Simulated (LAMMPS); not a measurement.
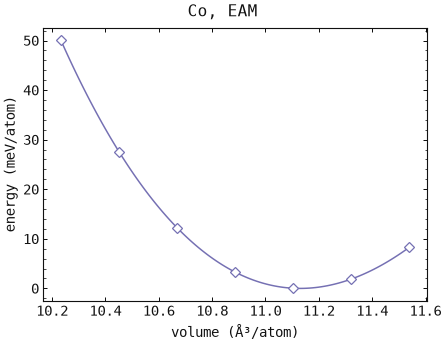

Plotted: energy against volume for Co, space group P-3m1 (No. 164).

The given structure:
```
CELL_PARAMETERS angstrom
2.48736 0.00000 0.00000
-1.24368 2.15412 0.00000
0.00000 0.00000 4.06329
ATOMIC_POSITIONS crystal
Co 0.33333 0.66667 0.74014
Co 0.66667 0.33333 0.25986
```

Method: interatomic potential or force field; energies at scaled volumes of the given cell, shape and fractions fixed unless a setting frees them, counted from the fit's minimum, third-order Birch-Murnaghan fit (LAMMPS 22 Jul 2025 update 4).

method EAM; potentials CoAl.eam.alloy.

From this curve and the settings, what does the calculation give for the pressure at the same points?

The pressure falls from 19.36 GPa at volume 10.23 Å³/atom to −6.27 GPa at 11.54 Å³/atom, and changes sign near 11.13 Å³/atom.

```tsv
volume (Å³/atom)	pressure (GPa)
10.23	19.36
10.45	13.76
10.67	8.79
10.89	4.42
11.10	0.45
11.32	-3.09
11.54	-6.27
```

Note: shape and atomic fractions are frozen while scaling, which makes layered, chain and framework solids too stiff.

The LAMMPS run behind this needed 0.11 s of wall time on one thread of Arm Neoverse V1. Command: `lmp -in in.lammps -log none -nocite`. The host was shared with other jobs, which can slow a run.
